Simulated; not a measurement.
# Bands by layer and vacuum level of the (100) face of hcp Tl (10-atom slab)

How far below the vacuum do the levels of the (100) face of hcp Tl (10-atom slab) lie, and where along the normal do they sit? Spin–orbit coupling is left out of the bands unless a step names it.

Program: an electronic-structure code. Level of theory: DFT, PBEsol, plane-wave PAW, default files, scalar-relativistic. Results are calculated unless marked as measured.

## Step 1: The starting structure

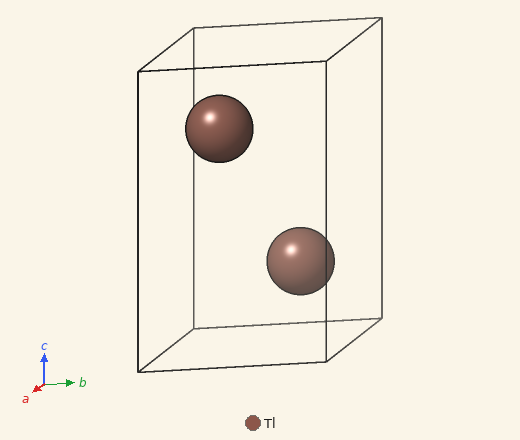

The starting structure, seen slightly off an axis (thallium brown).

## Step 2: The crystal that the slab is cut from

The crystal itself, as given and without relaxation, is the reference for what the surface changes.

Contents of input.yaml:

```yaml
crystal:
  lattice:
    - [3.456, 0.0, 0.0]
    - [-1.728, 2.9929837955, 0.0]
    - [0.0, 0.0, 5.525]
  atoms:
    - { symbol: Tl, position: [0.6666666667, 0.3333333333, 0.75] }
    - { symbol: Tl, position: [0.3333333333, 0.6666666667, 0.25] }
kpoints:
  mp_grid: { grid: [12, 12, 8] }
scf:
  occupations: { method: fermi_dirac, width: 0.05 }
  n_extra_bands: 12
hamiltonian:
  xc: pbesol
  pseudopotentials: { kind: paw }
output:
  forces: true
  stress: true
  efg: { contact_densities: true }
  dos:
    projected: true
    de: 0.05
    e_range: [-30, 12]
    nscf_kmesh: { grid: [18, 18, 10] }
```

On the command line:

```
dft run input.yaml --threads 4 --pin off --max-ram 12288MiB --backend cpu --events-out ev --progress --plain --runs-dir out
```

Numbers of over 12 decimals in the logs are rounded to 6 here.

Log:

```text
scf.n_extra_bands = 12 over 13 filled bands (N_el = 26.0): the run solves 25 bands
Tl: output.efg is read without spin–orbit coupling, which moves field gradients at and beside such atoms by some per cent and up to a factor of two; PAW files take it under magnetization.noncollinear and magnetization.spin_orbit
Engine: dft, x86_64-unknown-linux-gnu
Pseudopotentials: kind: paw
Pseudopotential: Tl, paw, valence charge 13, recommended cutoff 420 eV (normal), Tl.paw
Functional definition: PBEsol
  exchange = pbesol_x
  correlation = pbesol_c
Crystal: 2 atoms, lattice volume = 57.149 Å³
Basis set: ecut = 420 eV, 1105 PW (Γ), exchange–correlation on 48×48×80 points (8 copies of the dense FFT grid, shifted against one another)
Bands: 25, of which v1, the nominal top of the filled ones, is band 13 counted from 1 (12 counted from 0)
Symmetry: 24 space group operations
Space group: P63/mmc (ITA 194), of the structure as read, at distance tolerance 3.9e-5 Å
k-points: 95 of 1152
Non-local potential: Tl, projectors of the file, l = 0: 2, l = 1: 2, l = 2: 2, l = 3: 1
PAW form: soft (Blöchl's): semilocal exchange-correlation on the pseudo side does not see the compensation charge
PAW frozen core: Tl, regenerated for the run's functional, and the local potential with it (the file was generated under x = pbe(κ = 0.804, μ = 0.219515), c = pbe(β = 0.066725))
PAW one-centre angular grid: Tl, 590 points (default); XC on 64 Gauss nodes
Initial density: superposition of atomic densities (neutral atoms: chi_scale 0, normalization atom), corrected by the library's trained network
Initial wavefunctions: pseudopotential atomic-orbital guess
Functional: x = pbesol(κ = 0.804, μ = 0.123457), c = pbesol(β = 0.046)
SCF iter   1: F=—  HF=-22591.355720 eV  |F-HF|=—  |Δ(HF+E_count)|=         —  Δρ=2.50e-3  dr2=4.07e-3  ethr=1.77e-3  ⟨swp⟩=5.9  Hψ=11870  notcnv=0  defer=116
preconditioner: auto → Kerker (q_TF=auto, 2.393 Å⁻¹)  [metal: Δε(μ)=0.043 eV  Ē_g=19.462 eV  σ=0.050 eV  W_gap=0.21  n_scr=22 (ndim 8)  ℏωp=25.0 eV  f_vac=0.000  D(μ)=0.86/eV (n_scr^D=2)]
SCF iter   2: F=—  HF=-22591.352612 eV  |F-HF|=—  |Δ(HF+E_count)|=   3.11e-3  Δρ=1.13e-3  dr2=1.02e-3  ethr=1.57e-5  ⟨swp⟩=2.9  Hψ=4543  notcnv=0  defer=311
SCF iter   3: F=—  HF=-22591.352229 eV  |F-HF|=—  |Δ(HF+E_count)|=   3.83e-4  Δρ=2.76e-4  dr2=4.46e-5  ethr=3.93e-6  ⟨swp⟩=2.1  Hψ=2944  notcnv=0  defer=311
SCF iter   4: F=—  HF=-22591.352225 eV  |F-HF|=—  |Δ(HF+E_count)|=   3.88e-6  Δρ=7.41e-5  dr2=4.16e-6  ethr=1.71e-7  ⟨swp⟩=2.0  Hψ=3077  notcnv=0  defer=311
SCF iter   5: F=—  HF=-22591.352224 eV  |F-HF|=—  |Δ(HF+E_count)|=   6.97e-7  Δρ=1.78e-5  dr2=1.90e-7  ethr=1.60e-8  ⟨swp⟩=2.0  Hψ=2983  notcnv=0  defer=311
SCF iter   6: F=-22591.352224 eV  HF=-22591.352224 eV  |F-HF|=2.89e-9  |Δ(HF+E_count)|=   1.14e-8  Δρ=6.60e-6  dr2=1.75e-8  ethr=3.85e-10  ⟨swp⟩=9.2  Hψ=10506  notcnv=0
SCF 1 converged in 6 iterations: F = -22591.352224 eV  dr2 = 1.75e-8
  greatest PAW one-centre occupation: 0.962 electrons in one spin orbital (limit 2), on the Tl atom at site 1 (counted from 0), in its partial waves of l = 2
NSCF: frozen V_eff on 222 k-points
SCF converged after 6 iterations
Free energy (F): -22591.352224 eV
Harris-Foulkes:  -22591.352224 eV  (|F-HF|=2.89e-9)
Internal energy: -22591.345296 eV  (E = F + TS)
E sigma→0 (E₀):  -22591.348760 eV
Entropy (-TS):   -0.006928 eV (-3.464 meV/atom)
Fermi energy:    10.254880 eV
--- Per-component energies (eV) ---
  E_band       = 12.620681
  E_kinetic    = 667.231467
  E_local      = -1749.898529  (includes V_loc(G=0)·N_el)
  E_nonlocal   = 638.268771
  E_hartree    = 644.382870
  E_xc         = -457.827891
  E_vxc        = -284.753089  (∫ρ·V_xc dr)
  E_paw        = -20034.768418  (= ΣΔE_a)
  E_vpaw       = -546.990619  (= ΣTr[D̂ρ^β])
  E_aug_tail   = 0.000068  (compensation charges beyond the density's cutoff)
  E_ewald      = -2298.810164
  E_core_change = 0.076530  (= ΣΔE_core)
  E_smearing   = -0.006928  (= −TS)
  E_closure    = -0.000000  (closes the sum)
  Σ components = -22591.352224   (vs F -22591.352224, Δ=0.00e0)
--- Forces (eV/Å), atoms counted from 1 ---
  atom   1  Tl     0.00000000    -0.00000000     0.00000000
  atom   2  Tl     0.00000000     0.00000000     0.00000000
  max |Σ_I F_I| component: 1.16e-18 eV/Å
--- Stress (GPa, compression-positive) ---
        0.097160       0.000000       0.000000
        0.000000       0.097160       0.000000
        0.000000       0.000000      -0.197044
  P = ⅓ Tr σ = -0.0009 GPa (-0.009 kbar)
--- PAW observables at the nuclei: V_zz in 10²¹ V/m², potentials from the cell's mean, atoms counted from 1 ---
  atom   1  Tl V_zz =    -1.393791   η = 0.0000   by run symmetry: allowed
            electrostatic potential = -17135.665513 V   contact ρ = 15264584.348480 e/Å³
  atom   2  Tl V_zz =    -1.393791   η = 0.0000   by run symmetry: allowed
            electrostatic potential = -17135.665513 V   contact ρ = 15264584.348480 e/Å³
--- Band table (eV; the first three rows and the last of 95) ---
  k-point 0: bands = [... 9 lower, -0.8101, 0.1686, 5.1284, 7.3607, 18.2058, 18.2058, 20.2877, 20.2877, ... 8 higher]
  k-point 1: bands = [... 9 lower, -0.8157, 0.2542, 4.4684, 8.1906, 18.2746, 18.2746, 19.9856, 20.2058, ... 8 higher]
  k-point 2: bands = [... 9 lower, -0.8344, 0.5174, 3.4100, 9.7577, 17.8933, 18.4758, 18.4758, 19.9666, ... 8 higher]
  k-point 94: bands = [... 9 lower, -0.7991, 6.1609, 6.1609, 9.2995, 9.2995, 10.4185, 10.4185, 17.8814, ... 8 higher]
```

The job ended after 3.7 s (4 threads of Intel Xeon Platinum 8488C (Sapphire Rapids), shared host; peak memory 0.48 GiB).

The column dr2 measures how far the density is from self-consistency, as an energy; F and HF (Harris–Foulkes) agree once it is small.

Numbers from this step:

```yaml
free_energy: -22591.3522 eV
energy_at_zero_smearing: -22591.3488 eV
smearing_term_ts: 0.006928 eV
fermi_energy: 10.25 eV
symmetry_operations: 24
pressure: -9.08e-4 GPa
zero_of_energy: Fermi level
share_of_occupied_states_in_no_projected_shell: 0.0015 of the occupied states in the window
dos_at_the_fermi_level: 0.7528 states/eV/cell
```

The spectra weight each projected shell by its atomic cross section (Dirac–Hartree–Slater) and angular factor, for linear light with the analyser at 30° from the polarisation. Broadening, on top of any smearing of the DOS itself: a Gaussian of 0.1 eV and a Lorentzian of 0.05 eV plus 0 times the binding energy (full widths), Fermi edge at 300 K. Curves are cut 10 eV under the photon energy, above any shell that the free atom's threshold puts out of reach, or at the lower edge of the window: 10.2 eV at 21.2 eV, 13.4 eV at 150 eV, 13.4 eV at 400 eV, 13.4 eV at 1486.7 eV and 13.4 eV at 5414.7 eV. Dipole terms alone, which is rough above 3 keV; no background, satellites or final-state effects.

How the area divides among the shells (%):

```tsv
shell	21.2 eV	150 eV	400 eV	1486.7 eV	5414.7 eV
Tl 6s	20.6	2.6	6.2	2.3	4.6
Tl 6p	79.4	0.6	1.5	0.9	1.8
Tl 5d	0.0	96.8	92.3	96.8	93.6
```

Cross sections used, in Mb an electron:

```tsv
shell	21.2 eV	150 eV	400 eV	1486.7 eV	5414.7 eV
Tl 6s	0.21	0.0087	0.0028	4.1e-4	4.6e-5
Tl 6p	0.60	0.0040	0.0011	1.9e-4	2.0e-5
Tl 5d	-	0.042	0.013	0.0032	1.7e-4
```

At the Fermi level the DOS is 0.75 states/eV a cell, and on the broadened curves Tl 6p holds 73 % of the total there.

## Step 3: Relaxing the atoms

System of this step: Tl. The cell holds 10 atoms: 10 Tl. Cell: a = 3.456 Å, b = 5.525 Å, c = 28.970 Å, α = 90.0°, β = 90.0°, γ = 90.0°. It derives from Tl. How the cell was made: stoichiometric; both faces alike. Regions: L1, 1 atom (1 Tl); L2, 1 atom (1 Tl); L3, 1 atom (1 Tl); mid, 2 atoms (2 Tl); rest, 5 atoms (5 Tl). Vacuum lies along c.

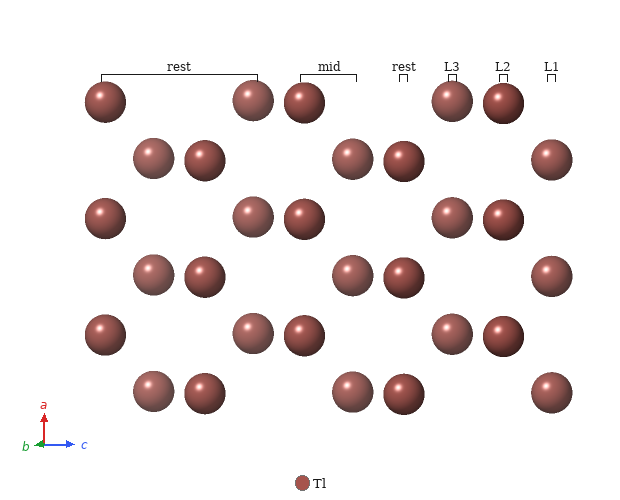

The cell of this step (thallium brown). 3×1×1 cells are drawn.

Levels and vacuum steps follow bond lengths, so the atoms are relaxed first. 4 atoms are held to stand for the bulk.

Contents of input.yaml:

```yaml
crystal:
  lattice:
    - [3.456, 0.0, 0.0]
    - [0.0, 5.525, 0.0]
    - [0.0, 0.0, 28.9695964471]
  atoms:
    - { symbol: Tl, position: [0.25, 0.25, 0.723848414] }
    - { symbol: Tl, position: [0.75, 0.75, 0.689410197] }
    - { symbol: Tl, position: [0.75, 0.25, 0.620533761] }
    - { symbol: Tl, position: [0.25, 0.75, 0.586095544] }
    - { symbol: Tl, position: [0.25, 0.25, 0.517219109] }
    - { symbol: Tl, position: [0.75, 0.75, 0.482780891] }
    - { symbol: Tl, position: [0.75, 0.25, 0.413904456] }
    - { symbol: Tl, position: [0.25, 0.75, 0.379466239] }
    - { symbol: Tl, position: [0.25, 0.25, 0.310589803] }
    - { symbol: Tl, position: [0.75, 0.75, 0.276151586] }
kpoints:
  mp_grid: { grid: [10, 6, 1] }
scf:
  occupations: { method: fermi_dirac, width: 0.05 }
  n_extra_bands: 10
hamiltonian:
  xc: pbesol
  pseudopotentials: { kind: paw }
output:
  forces: true
  write_potential: true
  volumetric_format: []
relax:
  f_tol: 0.03
  max_steps: 45
  constraints: [{ sites: [3, 4, 5, 6] }]
```

Log:

```text
[...]
Crystal: 10 atoms, lattice volume = 553.157 Å³
Basis set: ecut = 420 eV, 10817 PW (Γ), exchange–correlation on 48×80×400 points (8 copies of the dense FFT grid, shifted against one another)
Bands: 75, of which v1, the nominal top of the filled ones, is band 65 counted from 1 (64 counted from 0)
Symmetry: 8 space group operations
[...]
k-points: 24 of 60
[...]
SCF iter   1: F=—  HF=-112955.951309 eV  |F-HF|=—  |Δ(HF+E_count)|=         —  Δρ=2.07e-3  dr2=3.85e-2  ethr=1.77e-3  ⟨swp⟩=7.2  Hψ=7442  notcnv=0  defer=8
[...]
SCF iter   6: F=-112955.938522 eV  HF=-112955.938522 eV  |F-HF|=7.83e-8  |Δ(HF+E_count)|=   6.29e-7  Δρ=4.30e-6  dr2=2.23e-7  ethr=3.09e-9  ⟨swp⟩=8.3  Hψ=15763  notcnv=0
SCF 1 converged in 6 iterations: F = -112955.938522 eV  dr2 = 2.23e-7
[...]
relax step   1: F+E_penalty+E_count = -112955.93852197 eV  Δ(F+E_penalty+E_count) = +0.000e0 eV  max|allowed force component| = 1.313e-1 eV/Å  Δτ_max = 0.0000 Å  (6 SCF iters, dr2 threshold 2.25e-5 eV, accepted)
[...]
iter 1 solved again at ethr=1.04e-6 eV; its pass at ethr=3.10e-3 eV (dr2=1.36e-3 eV) is discarded
[...]
SCF iter   5: F=-112955.953972 eV  HF=-112955.953972 eV  |F-HF|=1.65e-7  |Δ(HF+E_count)|=   6.84e-7  Δρ=5.81e-6  dr2=3.84e-7  ethr=8.29e-10  ⟨swp⟩=10.1  Hψ=15265  notcnv=0
SCF 2 converged in 5 iterations: F = -112955.953972 eV  dr2 = 3.84e-7
relax step   2: F+E_penalty+E_count = -112955.95397179 eV  Δ(F+E_penalty+E_count) = -1.545e-2 eV  max|allowed force component| = 7.645e-2 eV/Å  Δτ_max = 0.0632 Å  (5 SCF iters, dr2 threshold 1.08e-6 eV, accepted)
SCF iter   1: F=—  HF=-112955.962883 eV  |F-HF|=—  |Δ(HF+E_count)|=         —  Δρ=9.59e-4  dr2=4.81e-3  ethr=5.55e-5  ⟨swp⟩=5.5  Hψ=5249  notcnv=0  defer=44
[...]
SCF iter   7: F=-112955.961855 eV  HF=-112955.961855 eV  |F-HF|=2.36e-9  |Δ(HF+E_count)|=   6.71e-8  Δρ=9.68e-7  dr2=9.64e-9  ethr=7.69e-11  ⟨swp⟩=9.0  Hψ=13179  notcnv=0
SCF 3 converged in 7 iterations: F = -112955.961855 eV  dr2 = 9.64e-9
relax step   3: F+E_penalty+E_count = -112955.96185501 eV  Δ(F+E_penalty+E_count) = -7.883e-3 eV  max|allowed force component| = 3.169e-2 eV/Å  Δτ_max = 0.1145 Å  (7 SCF iters, accepted)
SCF iter   1: F=—  HF=-112955.963304 eV  |F-HF|=—  |Δ(HF+E_count)|=         —  Δρ=2.38e-4  dr2=2.95e-4  ethr=1.85e-6  ⟨swp⟩=3.9  Hψ=4638  notcnv=0  defer=42
[...]
SCF iter   6: F=-112955.963050 eV  HF=-112955.963050 eV  |F-HF|=4.21e-9  |Δ(HF+E_count)|=   4.31e-9  Δρ=8.52e-7  dr2=5.67e-9  ethr=7.69e-11  ⟨swp⟩=9.0  Hψ=13161  notcnv=0
SCF 4 converged in 6 iterations: F = -112955.963050 eV  dr2 = 5.67e-9
relax step   4: F+E_penalty+E_count = -112955.96305011 eV  Δ(F+E_penalty+E_count) = -1.195e-3 eV  max|allowed force component| = 3.054e-3 eV/Å  Δτ_max = 0.0206 Å  (6 SCF iters, accepted)
NSCF: frozen V_eff on 24 k-points
the band table was solved once a step of the walk had ended and its energy, with any forces and stress, was formed, with the checks that follow a solve (8219 applications of the Hamiltonian). They found nothing against the state; the energy, forces and stress were not computed again (output.eigenvalues in the input reference)
WARN: The output density's exchange-correlation potential varies sharply where the density is thin. Do not read a vacuum level from v_tot or v_xc, or from such a field of the output density. On a cell that repeats whose density bears no net charge and no dipole along the vacuum's axis use v_es (v_loc + v_h of the components); under efield.dipole_correction with no amplitude use v_es + v_field, which holds any externa [...]
SCF converged after 6 iterations
Free energy (F): -112955.963050 eV
[...]
Internal energy: -112955.930984 eV  (E = F + TS)
E sigma→0 (E₀):  -112955.947017 eV
Entropy (-TS):   -0.032066 eV (-3.207 meV/atom)
Fermi energy:    3.520500 eV
[...]
--- Forces (eV/Å), atoms counted from 1 ---
  atom   1  Tl    -0.00000000     0.00000000     0.00305409
  atom   2  Tl     0.00000000     0.00000000    -0.00128220
  atom   3  Tl     0.00000000     0.00000000     0.00234475
  atom   4  Tl     0.00000000     0.00000000     0.05748330
  atom   5  Tl     0.00000000     0.00000000    -0.08628980
  atom   6  Tl     0.00000000     0.00000000     0.08628980
  atom   7  Tl     0.00000000     0.00000000    -0.05748330
  atom   8  Tl     0.00000000     0.00000000    -0.00234475
  atom   9  Tl     0.00000000     0.00000000     0.00128220
  atom  10  Tl    -0.00000000     0.00000000    -0.00305409
  max |Σ_I F_I| component: 4.77e-18 eV/Å
--- Band table (eV; the first three rows and the last of 24) ---
  k-point 0: bands = [... 61 lower, 1.3142, 2.1375, 2.6656, 2.7671, 3.1492, 4.1263, 4.2894, 4.8624, ... 6 higher]
  k-point 1: bands = [... 61 lower, 2.0895, 2.2960, 2.5074, 3.0013, 3.9958, 4.3618, 4.6969, 5.5393, ... 6 higher]
  k-point 2: bands = [... 61 lower, 2.3966, 3.1009, 3.8710, 4.3375, 4.5890, 4.6480, 5.8352, 6.0405, ... 6 higher]
  k-point 23: bands = [... 61 lower, 1.3629, 1.6230, 1.6230, 1.9503, 1.9503, 2.5633, 2.5633, 2.8277, ... 6 higher]
--- Relaxed structure (4 steps of the walk, 4 accepted, 0 SCFs on fresh bases) ---
  F+E_penalty+E_count = -112955.96305011 eV   max|allowed force component| = 3.054e-3 eV/Å
  atoms:
    - { symbol: Tl, position: [0.25, 0.25, 0.718427] }
    - { symbol: Tl, position: [0.75, 0.750000, 0.691226] }
    - { symbol: Tl, position: [0.75, 0.25, 0.618915] }
    - { symbol: Tl, position: [0.25, 0.750000, 0.586095544] }
    - { symbol: Tl, position: [0.25, 0.25, 0.517219] }
    - { symbol: Tl, position: [0.75, 0.750000, 0.482780891] }
    - { symbol: Tl, position: [0.75, 0.25, 0.413904] }
    - { symbol: Tl, position: [0.25, 0.750000, 0.381085] }
    - { symbol: Tl, position: [0.25, 0.25, 0.308774] }
    - { symbol: Tl, position: [0.75, 0.750000, 0.281573] }
```

Elapsed: 38 s, on 4 threads; peak memory 1.6 GiB; 2.4 min of CPU time.

Step by step:

```tsv
step	energy less that of the first step (eV)	largest force component (eV/Å)
1	0.0000	0.1313
2	-0.0155	0.0764
3	-0.0233	0.0317
4	-0.0245	0.0031
```

The run keeps the 8 symmetry operations that it works with, so distortions that break them were not tested.

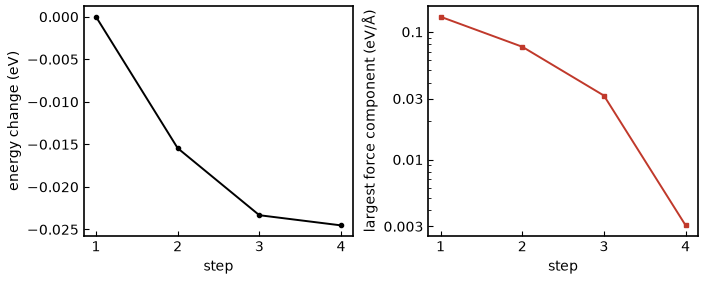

Energy and largest force along the relaxation.

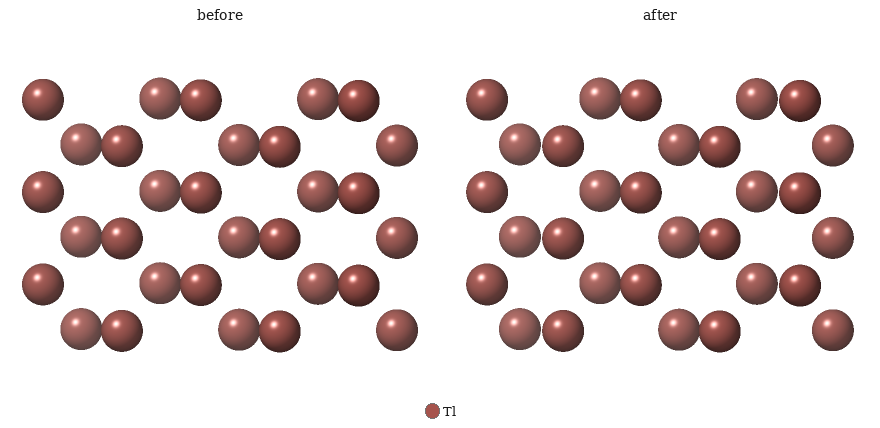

Before and after, at one scale.

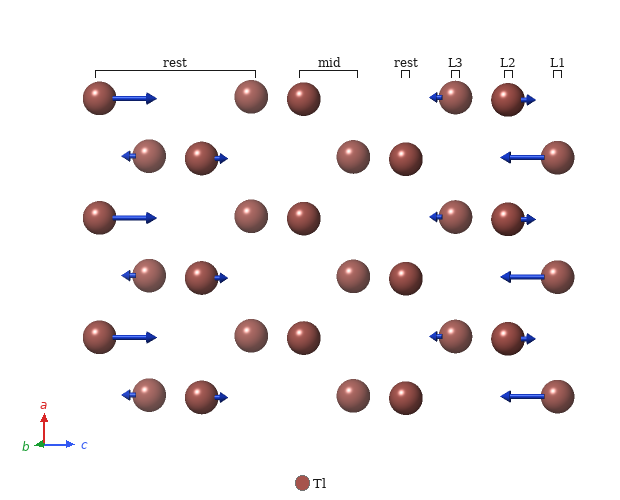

Displacements in the relaxation, exaggerated; the longest in the cell stands for 0.16 Å. 3×1×1 cells are drawn.

The atoms that moved most (Å):

```tsv
atom	dx	dy	dz	length
Tl1	0.000	0.000	-0.157	0.157
Tl10	0.000	0.000	0.157	0.157
Tl9	0.000	0.000	-0.053	0.053
Tl2	0.000	0.000	0.053	0.053
Tl3	0.000	0.000	-0.047	0.047
Tl8	0.000	0.000	0.047	0.047
```

This step gave:

```
free energy               : -112955.9631 eV
energy at zero smearing   : -112955.9470 eV
smearing term TS          : 0.03207 eV
Fermi energy              : 3.520 eV
symmetry operations       : 8
work function, upper face : 3.700 eV
work function, lower face : 3.700 eV
```

The relaxation ends 2.5 meV an atom lower, with a largest force component of 0.0031 eV/Å on the free atoms.

(Continued in part 2 of 3.)

[Logs are printed without paths, hosts, clocks, repeated set-up lines and the standing remarks that a program may print on its own settings, such as how far it seeks lower states.]

[Hosts, paths, dates, database ids (printed as entryN), source tags and the programs' standing remarks are cut or masked in the printed files.]

[Maps of the electrostatic potential energy from the program leave out the sawtooth potential of an applied field or a dipole correction, so their vacuum need not be flat; work functions include it.]
